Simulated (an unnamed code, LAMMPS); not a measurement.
# Settings and their price: K+ BF4- in propylene carbonate and diethyl carbonate at 330 K (197 atoms)

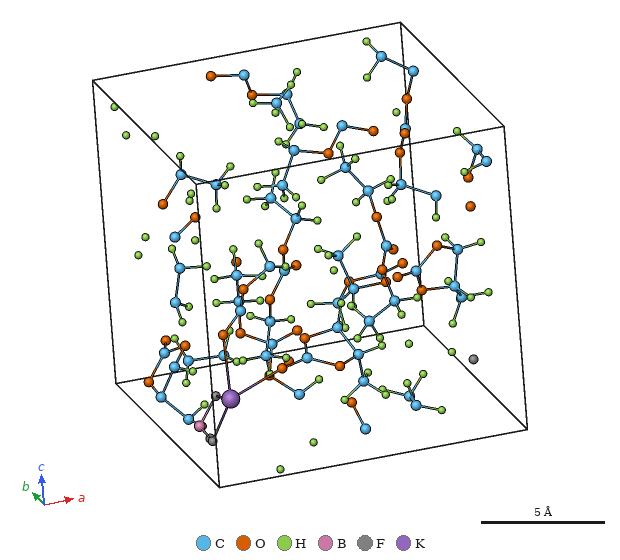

The cell (carbon blue, oxygen orange, hydrogen green, boron pink, fluorine grey, potassium purple). Bonds to atoms that aren't drawn are left out. Some periodic images of atoms are drawn too.

Density of this cell: 1.04 g/cm³. The cell holds 197 atoms: 55 C, 36 O, 100 H, 1 B, 4 F and 1 K. Its edges and angles: a = 13.265 Å, b = 13.265 Å, c = 13.265 Å, α = 90.0°, β = 90.0°, γ = 90.0°. 5 propylene carbonate, 7 diethyl carbonate, 1 K+, 1 BF4- placed at random, at 1.04 g/cm³; overlaps pushed apart, then 10 ps at 550 K with stiff harmonic cages for PF6 and BF4 with UFF radii; Joung-Cheatham ions (J. Phys. Chem. B 112, 9020 (2008)); MMFF94 bonds, angles, torsions, charges and radii (Halgren, J. Comput. Chem. 17, 490 (1996)) in harmonic and 12-6 forms; charges of ions scaled by 0.8. Snapshot after 30 ps at 330 K and fixed volume.

Geometry: as built.

Reference run: Kohn-Sham DFT, PBE+D4, PAW (set soft_2), plane waves (unnamed code), cutoff 420 eV, Γ point, fermi-dirac smearing of 0.025 eV.

- r.m.s. force component: 0.9356 eV/Å
- pressure: 0.898 GPa
- gap (highest filled to lowest empty level): 4.827 eV
- SCF cycles: 11
- time: 32 s on 8 threads of Intel Xeon Platinum 8259CL at 2.50GHz (Skylake/Cascade Lake), shared host

Variants, in no order:
A. own harder PAW set (1050 eV)
B. support functions medium
C. charge -1 (spin polarised)

Q: Order the variants from the smallest to the largest r.m.s. change of the forces.

B, A, C.

```
                        variant  Δ force, r.m.s. (meV/Å)  share of r.m.s. force (%)
    B. support functions medium                     5.72                      0.611
A. own harder PAW set (1050 eV)                     10.2                       1.09
  C. charge -1 (spin polarised)                      121                       12.9
```

[Logs are printed without paths, hosts, clocks, repeated set-up lines and the standing remarks that a program may print on its own settings, such as how far it seeks lower states.]

[Hosts, paths, dates, database ids (printed as entryN), source tags and the programs' standing remarks are cut or masked in the printed files.]

[The MMFF94 radii named for the starting cell were scaled by 0.96; in molecules described by MMFF94, hydrogen bound to N, O or S took a small fixed 12-6 site in their place.]
